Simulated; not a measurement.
# K (Im-3m): phonon-mediated transition temperature

Aim: the phonon-mediated transition temperature of K (Im-3m) at ambient pressure, over a range of μ*. The cell shown first is a relaxed one, from steps not shown here.

Method: DFT r2SCAN, scalar-relativistic, plane waves, PAW, in the first sound run; inputs show where later runs differ.

### Step 1. The cell after earlier relaxation steps

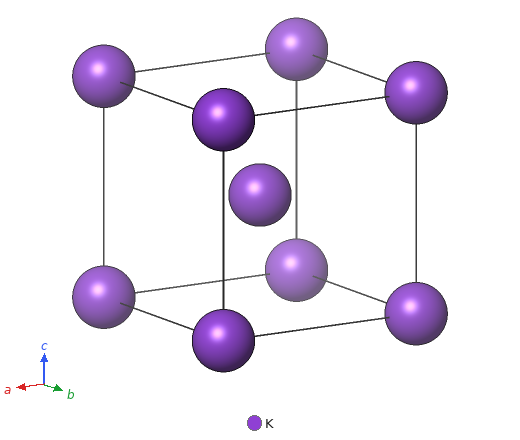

The starting structure, seen from a free direction (potassium purple). This picture shows the conventional cell, with its axes. Some periodic images of atoms are drawn too.

### Step 2. Coupling and resistivity: r2SCAN at its own relaxed cell

The run that gives the couplings also evaluates McMillan's and Allen and Dynes's formulas and, where asked, the Eliashberg equations, over a range of μ*.

Input file input.yaml:

```yaml
crystal:
  lattice:
    - [-2.6746097069, 2.6746097069, 2.6746097069]
    - [2.6746097069, -2.6746097069, 2.6746097069]
    - [2.6746097069, 2.6746097069, -2.6746097069]
  atoms:
    - { symbol: K, position: [0.0, 0.0, 0.0] }
kpoints:
  mp_grid: { grid: [9, 9, 9] }
hamiltonian:
  xc: r2scan
scf:
  occupations: { method: methfessel_paxton, width: 0.2 }
output:
  eigenvalues: true
phonons:
  method: dfpt
  qmesh: [3, 3, 3]
  temperatures: { t_max: 1000, t_step: 50 }
  qpath:
    path:
      - [[0.0, 0.0, 0.0], [0.5, -0.5, 0.5], [0.0, 0.0, 0.5], [0.0, 0.0, 0.0], [0.25, 0.25, 0.25], [0.5, -0.5, 0.5]]
      - [[0.25, 0.25, 0.25], [0.0, 0.0, 0.5]]
    npoints: 6
  electrical_resistivity:
    mesh: [12, 12, 12]
    temperatures: [20.0, 50.0, 80.0, 100.0, 150.0, 200.0, 273.0, 300.0, 400.0, 500.0, 600.0, 800.0]
  superconductivity: { mesh: [12, 12, 12] }
```

The run is started by

```bash
dft run input.yaml --threads 16 --pin off --max-ram 122880MiB --backend cuda --events-out ev --progress --plain --runs-dir out
```

Numbers of over 12 decimals in the logs are rounded to 6 here.

The log of the run:

```text
Engine: dft, aarch64-unknown-linux-gnu
Pseudopotentials: kind: paw
Pseudopotential: K, paw, valence charge 9, recommended cutoff 500 eV (meta_gga), K.paw
Functional definition: r2SCAN
  parameter k0 = 0.174
  parameter k1 = 0.065
  parameter a1 = 4.9479
  exchange = r2scan_x(k0 = k0, k1 = k1, a1 = a1)
  correlation = r2scan_c
[...]
Crystal: 1 atoms, lattice volume = 76.532 Å³
Basis set: ecut = 500 eV, 1961 PW (Γ), exchange–correlation on 180×180×180 points (125 copies of the dense FFT grid, shifted against one another)
Bands: 9, of which v1, the nominal top of the filled ones, is band 5 counted from 1 (4 counted from 0)
Symmetry: 48 space group operations
k-points: 75 of 729 (irreducible under 8 space group operations, time reversal used)
Non-local potential: K, projectors of the file, l = 0: 3, l = 1: 2, l = 2: 2
PAW form: soft (Blöchl's): semilocal exchange-correlation on the pseudo side does not see the compensation charge
PAW frozen core: K, regenerated for the run's functional (the file was generated under x = pbe(κ = 0.804, μ = 0.219515), c = pbe(β = 0.066725))
PAW one-centre angular grid: K, 302 points (default); XC on 160 Gauss nodes
Initial density: superposition of atomic densities (neutral atoms: chi_scale 0, normalization atom), corrected by the library's trained network
Initial wavefunctions: pseudopotential atomic-orbital guess
[...]
Functional: x = r2scan, c = r2scan; τ floored in thin density (d = 2e-4 eV/Å³)
SCF iter   1: F=—  HF=-1542.481497 eV  |F-HF|=—  |Δ(HF+E_count)|=         —  Δρ=2.16e-3  dr2=1.36e-3  dr2_τ=1.29e-4  ethr=1.77e-3  ⟨swp⟩=4.9  Hψ=4865  notcnv=0
preconditioner: auto → none  [insulator: Δε(μ)=0.133 eV  Ē_g=4.410 eV  σ=0.200 eV  W_gap=0.52  n_scr=12 (ndim 8)  ℏωp=4.2 eV  f_vac=0.000  D(μ)=0.57/eV (n_scr^D=0)  ε∞_Penn≈1.9]
SCF iter   2: F=—  HF=-1542.481600 eV  |F-HF|=—  |Δ(HF+E_count)|=   1.03e-4  S|Δr|=    0.00e0  Δρ=9.94e-4  dr2=2.34e-4  dr2_τ=1.54e-5  ethr=1.51e-5  ⟨swp⟩=2.0  Hψ=1804  notcnv=0
[...]
SCF iter   7: F=-1542.482076 eV  HF=-1542.482076 eV  |F-HF|=0.00e0  |Δ(HF+E_count)|=  1.22e-10  S|Δr|=    0.00e0  Δρ=5.63e-8  dr2=4.98e-13  dr2_τ=5.98e-13  ethr=1.00e-12  ⟨swp⟩=5.7  Hψ=3030  notcnv=0
SCF 1 converged in 7 iterations: F = -1542.482076 eV  dr2 = 4.98e-13
  greatest PAW one-centre occupation: 0.990 electrons in one spin orbital (limit 2), on the K atom at site 0 (counted from 0), in its partial waves of l = 0
[...]
DFPT response loops at Γ: preconditioner auto → Kerker (q_TF=auto, 1.910 Å⁻¹) (partly filled bands, converged f_vac=0.000); β = 1.00, the filter's whole step (`scf.mixing.beta` (0.50) is not read by the response loops under this deck's `scf.mixing.preconditioner`; to damp them name `kerker` or `kerker_dos`, under which they read `scf.mixing.beta`, and type it under 1.00, their step now; both keys bind the ground state too); Broyden in place of MSR1
[...]
NSCF: frozen V_eff on 35 k-points, pencils in batches of 32, up to order 36
[...]
NSCF: frozen V_eff on 810 k-points
[...]
DFPT response loops at q = (0, 0, 0.333333) (fractional): mixed as the last ones told, above
[...]
NSCF: frozen V_eff on 810 k-points
[...]
DFPT response loops at q = (0, 0.333333, 0.333333) (fractional): mixed as the last ones told, above
[...]
NSCF: frozen V_eff on 450 k-points
[...]
DFPT response loops at q = (0.333333, 0.333333, -0.333333) (fractional): mixed as the last ones told, above
[...]
k-points: 35 of 729
[...]
SCF iter   1: F=—  HF=-1542.481498 eV  |F-HF|=—  |Δ(HF+E_count)|=         —  Δρ=2.16e-3  dr2=1.36e-3  dr2_τ=1.29e-4  ethr=1.77e-3  ⟨swp⟩=4.7  Hψ=2258  notcnv=0
SCF iter   2: F=—  HF=-1542.481597 eV  |F-HF|=—  |Δ(HF+E_count)|=   9.91e-5  S|Δr|=    0.00e0  Δρ=9.94e-4  dr2=2.34e-4  dr2_τ=1.54e-5  ethr=1.51e-5  ⟨swp⟩=2.0  Hψ=845  notcnv=0
SCF iter   3: F=—  HF=-1542.482043 eV  |F-HF|=—  |Δ(HF+E_count)|=   4.46e-4  S|Δr|=    0.00e0  Δρ=1.62e-4  dr2=9.38e-6  dr2_τ=2.42e-6  ethr=2.60e-6  ⟨swp⟩=2.0  Hψ=441  notcnv=0
SCF iter   4: F=—  HF=-1542.482054 eV  |F-HF|=—  |Δ(HF+E_count)|=   1.12e-5  S|Δr|=    0.00e0  Δρ=1.81e-5  dr2=7.41e-8  dr2_τ=1.77e-8  ethr=1.04e-7  ⟨swp⟩=2.0  Hψ=445  notcnv=0
[...]
SCF 2 converged in 7 iterations: F = -1542.482076 eV  dr2 = 4.70e-13
[...]
SCF converged after 7 iterations
[...]
mean free path at 50 K (of a tensor a third of its trace): 487 nm by what each carries, 478 by the Fermi surface alone
  Hall coefficient in a weak field at 50 K (a third of the trace): -4.762e-10 m³/C (as a tensor it moves by 2.9 % between the two finest meshes); by each state's relaxation time: -4.825e-10 m³/C; by a constant relaxation time: -4.704e-10 m³/C
  mean free path at 80 K (of a tensor a third of its trace): 253 nm by what each carries, 250 by the Fermi surface alone
  Hall coefficient in a weak field at 80 K (a third of the trace): -4.723e-10 m³/C (as a tensor it moves by 2.8 % between the two finest meshes); by each state's relaxation time: -4.732e-10 m³/C; by a constant relaxation time: -4.704e-10 m³/C
  mean free path at 100 K (of a tensor a third of its trace): 194 nm by what each carries, 192 by the Fermi surface alone
  Hall coefficient in a weak field at 100 K (a third of the trace): -4.713e-10 m³/C (as a tensor it moves by 2.8 % between the two finest meshes); by each state's relaxation time: -4.717e-10 m³/C; by a constant relaxation time: -4.704e-10 m³/C
  mean free path at 150 K (of a tensor a third of its trace): 124 nm by what each carries, 123 by the Fermi surface alone
  Hall coefficient in a weak field at 150 K (a third of the trace): -4.707e-10 m³/C (as a tensor it moves by 2.9 % between the two finest meshes); by each state's relaxation time: -4.709e-10 m³/C; by a constant relaxation time: -4.706e-10 m³/C
  mean free path at 200 K (of a tensor a third of its trace): 91.6 nm by what each carries, 90.9 by the Fermi surface alone
  Hall coefficient in a weak field at 200 K (a third of the trace): -4.707e-10 m³/C (as a tensor it moves by 3.0 % between the two finest meshes); by each state's relaxation time: -4.709e-10 m³/C; by a constant relaxation time: -4.707e-10 m³/C
  mean free path at 273 K (of a tensor a third of its trace): 66.5 nm by what each carries, 66.0 by the Fermi surface alone
  Hall coefficient in a weak field at 273 K (a third of the trace): -4.707e-10 m³/C (as a tensor it moves by 3.1 % between the two finest meshes); by each state's relaxation time: -4.710e-10 m³/C; by a constant relaxation time: -4.708e-10 m³/C
  mean free path at 300 K (of a tensor a third of its trace): 60.4 nm by what each carries, 59.9 by the Fermi surface alone
  Hall coefficient in a weak field at 300 K (a third of the trace): -4.708e-10 m³/C (as a tensor it moves by 3.1 % between the two finest meshes); by each state's relaxation time: -4.710e-10 m³/C; by a constant relaxation time: -4.709e-10 m³/C
  mean free path at 400 K (of a tensor a third of its trace): 45.1 nm by what each carries, 44.7 by the Fermi surface alone
  Hall coefficient in a weak field at 400 K (a third of the trace): -4.709e-10 m³/C (as a tensor it moves by 3.2 % between the two finest meshes); by each state's relaxation time: -4.711e-10 m³/C; by a constant relaxation time: -4.710e-10 m³/C
  mean free path at 500 K (of a tensor a third of its trace): 35.9 nm by what each carries, 35.6 by the Fermi surface alone
  Hall coefficient in a weak field at 500 K (a third of the trace): -4.710e-10 m³/C (as a tensor it moves by 3.2 % between the two finest meshes); by each state's relaxation time: -4.712e-10 m³/C; by a constant relaxation time: -4.710e-10 m³/C
  mean free path at 600 K (of a tensor a third of its trace): 29.8 nm by what each carries, 29.5 by the Fermi surface alone
  Hall coefficient in a weak field at 600 K (a third of the trace): -4.712e-10 m³/C (as a tensor it moves by 3.2 % between the two finest meshes); by each state's relaxation time: -4.712e-10 m³/C; by a constant relaxation time: -4.711e-10 m³/C
  mean free path at 800 K (of a tensor a third of its trace): 22.2 nm by what each carries, 21.9 by the Fermi surface alone
  Hall coefficient in a weak field at 800 K (a third of the trace): -4.717e-10 m³/C (as a tensor it moves by 3.4 % between the two finest meshes); by each state's relaxation time: -4.714e-10 m³/C; by a constant relaxation time: -4.712e-10 m³/C
  the resistivity times a path that all electrons share, by the Fermi surface of the deck's mesh alone (a third of the trace): 2.295e-15 Ω·m²
  not converged in the mesh (λ; λ_tr; the resistivity at 20 K by 28.77 %; the resistivity at 50 K by 24.02 %; the resistivity at 80 K by 23.25 %; the resistivity at 100 K by 22.94 %; the resistivity at 150 K by 22.46 %; the resistivity at 200 K by 22.32 %; the resistivity at 273 K by 22.39 %; the resistivity at 300 K by 22.45 %; the resistivity at 400 K by 22.66 %; the resistivity at 500 K by 22.83 %; the resistivity [...]
  vibrations of 27 cells: unjudged by the run; compare a larger repeat
  the changes of the potential over all sites missed a rigid shift's by 0.00 % (the site terms' by 0.11 %, the kinetic term's by 0.03 %)
--- Superconductivity: potentials and phonons of a 3×3×3 supercell ---
           mesh         λ    ħω_log (meV)  μ* declared at (meV)
       12×12×12    0.1101           6.535                7.459
          6×6×6    0.1146           6.741                7.533
          3×3×3    0.1178           7.369                7.977
  λ by the species' shares of the modes' patterns: K 0.1101
  with the Fermi level up to 10.0 meV (the hardest mode) off, states and modes as they are: density of states 0.3724 to 0.3758 /eV of one spin and cell, λ 0.1101 to 0.1101
  transition temperature on the deck's mesh (K), isotropic and anisotropic, restricted to the Fermi surface (FSR) and over the full bandwidth (FBW), and the last with the density of states resolved in a narrower window:
        μ*   McMillan   Allen–Dynes      iso. FSR      iso. FBW    aniso. FSR    aniso. FBW  narrow window
      0.08      0.000         0.000    none_found    none_found    none_found    none_found     none_found
      0.10      0.000         0.000    none_found    none_found    none_found    none_found     none_found
      0.12          -             -    none_found    none_found    none_found    none_found     none_found
      0.13          -             -    none_found    none_found    none_found    none_found     none_found
      0.14          -             -    none_found    none_found    none_found    none_found     none_found
      0.16          -             -    none_found    none_found    none_found    none_found     none_found
      0.20          -             -    none_found    none_found    none_found    none_found     none_found
  none_found: no transition down to 0.1 K
  isotope coefficients −∂ln Tc/∂ln M under μ* = 0.13, the force constants as they are, of the isotropic transitions restricted to the Fermi surface and over the full bandwidth: K - and -
  not converged in the mesh (λ): between neighbouring meshes, the two finest first, λ moves by 4.10 % and 2.75 % and the anisotropic transition temperature over the full bandwidth at μ* = 0.13 by nothing (neither mesh has one) and nothing (neither mesh has one); converged means that the two finest part by at most 2.00 % and 5.00 %
  vibrations of 27 cells: unjudged by the run; compare a larger repeat
  the changes of the potential over all sites missed a rigid shift's by 0.00 % (the site terms' by 0.11 %, the kinetic term's by 0.03 %)
```

Run time: 29 s. Hardware: 1 × NVIDIA GB200 with 16 threads of Arm Neoverse V2, shared host; peak memory 3.4 GiB; 4.9 min of CPU time.

Numbers from this step:

| Item | Value |
| --- | --- |
| volume per atom | 76.53 Å³/atom |
| metallic on mesh | yes |
| gap on the k-mesh | 0 eV |
| zero-point energy | 0.009560 eV/cell |
| share of imaginary modes in the plain interpolation between solved wavevectors | 0 |
| highest frequency, solved or plainly interpolated | 80.4 cm⁻¹ |
| Debye temperature (second moment) | 101 K |
| resistivity at 300 K | 3.83 μΩ cm |
| coupling constant λ | 0.1101 |
| density of states at the Fermi level | 0.3741 states/eV a spin and cell |
| log mean phonon energy ħω_log | 6.535 meV |
| transport coupling constant λ_tr | 0.05743, 0.05743, 0.05743 (xx, yy, zz) |
| Drude plasma energy | 4.228, 4.228, 4.228 eV (xx, yy, zz) |
| resistivity times mean free path | 22.95, 22.95, 22.95 × 10⁻¹⁶ Ω m² (xx, yy, zz) |
| second-moment phonon energy ħω₂ | 7.459 meV |
| coupling λ by branch | 0.0207, 0.00889, 0.0805 (branches by rank of frequency) |

An empty cell: under 1 mK by a formula, or no transition down to the floor of the Eliashberg search. Transition temperatures:

| μ* | McMillan Tc (K) | Allen–Dynes Tc (K) |
| --- | --- | --- |
| 0.08 | - | - |
| 0.1 | - | - |
| 0.12 | - | - |
| 0.13 | - | - |
| 0.14 | - | - |
| 0.16 | - | - |
| 0.2 | - | - |

### Step 3. Resistivity: phonons taken to their low-smearing limit

The phonons between the solved wavevectors can be interpolated plainly or with the electrons' self-energy, which keeps Kohn anomalies.

This step: DFT PBE, scalar-relativistic, plane waves, PAW.

Input file input.yaml:

```yaml
crystal:
  lattice:
    - [-2.6428927405, 2.6428927405, 2.6428927405]
    - [2.6428927405, -2.6428927405, 2.6428927405]
    - [2.6428927405, 2.6428927405, -2.6428927405]
  atoms:
    - { symbol: K, position: [0.0, 0.0, 0.0] }
kpoints:
  mp_grid: { grid: [12, 12, 12] }
hamiltonian:
  xc: pbe
scf:
  occupations: { method: methfessel_paxton, width: 0.2 }
output:
  eigenvalues: true
phonons:
  method: dfpt
  qmesh: [4, 4, 4]
  temperatures: { t_max: 1000, t_step: 50 }
  qpath:
    path:
      - [[0.0, 0.0, 0.0], [0.5, -0.5, 0.5], [0.0, 0.0, 0.5], [0.0, 0.0, 0.0], [0.25, 0.25, 0.25], [0.5, -0.5, 0.5]]
      - [[0.25, 0.25, 0.25], [0.0, 0.0, 0.5]]
    npoints: 6
  electrical_resistivity:
    mesh: [16, 16, 16]
    temperatures: [20.0, 50.0, 80.0, 100.0, 150.0, 200.0, 273.0, 300.0, 400.0, 500.0, 600.0, 800.0]
  superconductivity: { mesh: [16, 16, 16] }
  electron_occupations: {}
```

The log of the run:

```text
[...]
Crystal: 1 atoms, lattice volume = 73.841 Å³
Basis set: ecut = 420 eV, 1481 PW (Γ), exchange–correlation on 64×64×64 points (8 copies of the dense FFT grid, shifted against one another)
Bands: 9, of which v1, the nominal top of the filled ones, is band 5 counted from 1 (4 counted from 0)
Symmetry: 48 space group operations
k-points: 72 of 1728
[...]
SCF iter   1: F=—  HF=-1537.783492 eV  |F-HF|=—  |Δ(HF+E_count)|=         —  Δρ=3.10e-4  dr2=3.54e-5  ethr=1.77e-3  ⟨swp⟩=4.9  Hψ=4545  notcnv=0
[...]
SCF iter   2: F=—  HF=-1537.783253 eV  |F-HF|=—  |Δ(HF+E_count)|=   2.39e-4  S|Δr|=    0.00e0  Δρ=2.43e-4  dr2=4.20e-5  ethr=3.93e-7  ⟨swp⟩=2.3  Hψ=1618  notcnv=0
[...]
SCF iter   9: F=-1537.783378 eV  HF=-1537.783378 eV  |F-HF|=3.41e-12  |Δ(HF+E_count)|=  7.28e-12  S|Δr|=    0.00e0  Δρ=7.37e-8  dr2=3.71e-12  ethr=1.00e-12  ⟨swp⟩=4.2  Hψ=1939  notcnv=0
SCF 1 converged in 9 iterations: F = -1537.783378 eV  dr2 = 3.71e-12
[...]
NSCF: frozen V_eff on 72 k-points, pencils in batches of 32, up to order 36
[...]
NSCF: frozen V_eff on 72 k-points
[...]
DFPT response loops at q = (0, 0, 0) (fractional): preconditioner auto → Kerker (q_TF=auto, 1.921 Å⁻¹) (partly filled bands, converged f_vac=0.000); β = 1.00, the filter's whole step (`scf.mixing.beta` (0.50) is not read by the response loops under this deck's `scf.mixing.preconditioner`; to damp them name `kerker` or `kerker_dos`, under which they read `scf.mixing.beta`, and type it under 1.00, their step now; both keys bind the ground state too); Anderson in place of MSR1; while a model of the screening serves, it and β = 1 on shorter waves in the place of filter and β
[...]
SCF iter   1: F=—  HF=-1537.783492 eV  |F-HF|=—  |Δ(HF+E_count)|=         —  Δρ=3.10e-4  dr2=3.54e-5  ethr=1.77e-3  ⟨swp⟩=4.9  Hψ=4545  notcnv=0
[...]
SCF iter   4: F=—  HF=-1537.783341 eV  |F-HF|=—  |Δ(HF+E_count)|=   1.50e-5  S|Δr|=    0.00e0  Δρ=3.65e-5  dr2=7.78e-7  ethr=8.97e-8  ⟨swp⟩=2.1  Hψ=933  notcnv=0
[...]
SCF 2 converged in 9 iterations: F = -1537.783378 eV  dr2 = 3.73e-12
[...]
SCF converged after 9 iterations
[...]
vibrations of 64 cells: unjudged by the run; compare a larger repeat
[...]
the phonons at fermi_dirac 0.1 eV with the self-energy from electron–hole pairs on 16×16×16 points, each step in 2 parts for a fine mesh, relative to a high Fermi–Dirac smearing of 1.078 eV (with one as wide about the Fermi level of the force constants' own smearing, their change differs by 14.4 % of the smaller change): λ moves by -0.5 % from that by Fourier interpolation alone
  a lower smearing would change λ by some 0.3 %
  at the force constants' own smearing the fine mesh and the k-points of their solves give squared frequencies that differ by 2.7 % of the larger at the most, at (0, 0, 0.25)
--- Superconductivity: potentials and phonons of a 4×4×4 supercell, these at fermi_dirac 0.1 eV ---
           mesh         λ    ħω_log (meV)  μ* declared at (meV)
       16×16×16    0.1380           6.045                7.001
          8×8×8    0.1418           6.199                7.071
          4×4×4    0.1514           6.193                7.144
  λ by the species' shares of the modes' patterns: K 0.1380
[...]
0.08      0.000         0.000    none_found    none_found    none_found    none_found     none_found
      0.10      0.000         0.000    none_found    none_found    none_found    none_found     none_found
      0.12      0.000         0.000    none_found    none_found    none_found    none_found     none_found
      0.13          -             -    none_found    none_found    none_found    none_found     none_found
      0.14          -             -    none_found    none_found    none_found    none_found     none_found
      0.16          -             -    none_found    none_found    none_found    none_found     none_found
      0.20          -             -    none_found    none_found    none_found    none_found     none_found
  none_found: no transition down to 0.1 K
[...]
vibrations of 64 cells: unjudged by the run; compare a larger repeat
[...]
a lower smearing would change λ by some 0.3 %
[...]
```

The job ended after 24 s (1 × NVIDIA GB200 with 16 threads; peak memory 5.6 GiB).

This step gave:

| Property | Result |
| --- | --- |
| volume per atom | 73.84 Å³/atom |
| zero-point energy | 0.009287 eV/cell |
| highest frequency, solved or plainly interpolated | 76.33 cm⁻¹ |
| Debye temperature (second moment) | 99 K |
| resistivity at 300 K | 6.969 μΩ cm |
| coupling constant λ | 0.138 |
| density of states at the Fermi level | 0.3893 states/eV a spin and cell |
| log mean phonon energy ħω_log | 6.045 meV |
| transport coupling constant λ_tr | 0.1017, 0.1017, 0.1017 (xx, yy, zz) |
| Drude plasma energy | 4.144, 4.144, 4.144 eV (xx, yy, zz) |
| resistivity times mean free path | 22.51, 22.51, 22.51 × 10⁻¹⁶ Ω m² (xx, yy, zz) |
| second-moment phonon energy ħω₂ | 7.001 meV |
| coupling λ by branch | 0.0361, 0.0184, 0.0836 (branches by rank of frequency) |

An empty cell: under 1 mK by a formula, or no transition down to the floor of the Eliashberg search. Transition temperatures:

| μ* | McMillan Tc (K) | Allen–Dynes Tc (K) |
| --- | --- | --- |
| 0.08 | - | - |
| 0.1 | - | - |
| 0.12 | - | - |
| 0.13 | - | - |
| 0.14 | - | - |
| 0.16 | - | - |
| 0.2 | - | - |

(Continued in part 2 of 2.)

[Logs are printed without paths, hosts, clocks, repeated set-up lines and the standing remarks that a program may print on its own settings, such as how far it seeks lower states.]

[Hosts, paths, dates, database ids (printed as entryN), source tags and the programs' standing remarks are cut or masked in the printed files.]
